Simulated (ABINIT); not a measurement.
# SiC: electron bands

Moissanite 3C (SiC) (space group F4̄3m, No. 216), a = 4.358 Å. The plot shows bands computed with PBE in ABINIT (a plane-wave cutoff of 1007 eV). Dots are the computed points. Zero is the top of the valence band.

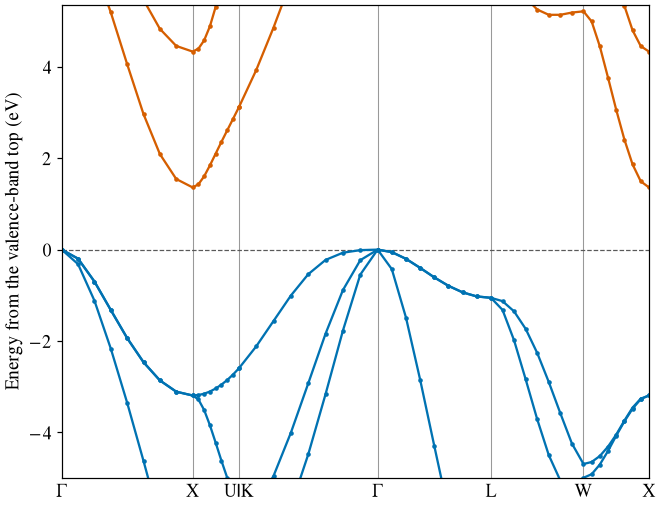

Along this path the valence-band top lies at Γ and the conduction-band bottom at X. That makes an indirect gap of 1.36 eV. Vertical transitions start at 4.55 eV, at X. PBE as a rule gives too small a gap, so the measured one is probably larger.

| point | highest filled (eV) | lowest empty (eV) | difference (eV) |
| --- | --- | --- | --- |
| Γ | 0.00 | 6.22 | 6.22 |
| X | −3.19 | 1.36 | 4.55 |
| U | −2.60 | 3.11 | 5.71 |
| K | −2.60 | 3.11 | 5.71 |
| L | −1.05 | 5.43 | 6.49 |
| W | −4.69 | 5.21 | 9.91 |

Some of these levels lie outside the frame of the plot.

Wall times in the study that this comes from, which may hold more runs than are used here (ABINIT, PBE, SiC, 2 atoms, cutoff 37 Ha), all on 8 MPI ranks of AMD EPYC 7R43 (Zen 3), shared host:

| run | k-mesh | wall time |
| --- | --- | --- |
| SCF | 8×8×8 | 7 s |
| bands | – | 7 s |

Each time is that of one step. Some steps read the files of earlier runs, which need not all be listed here.
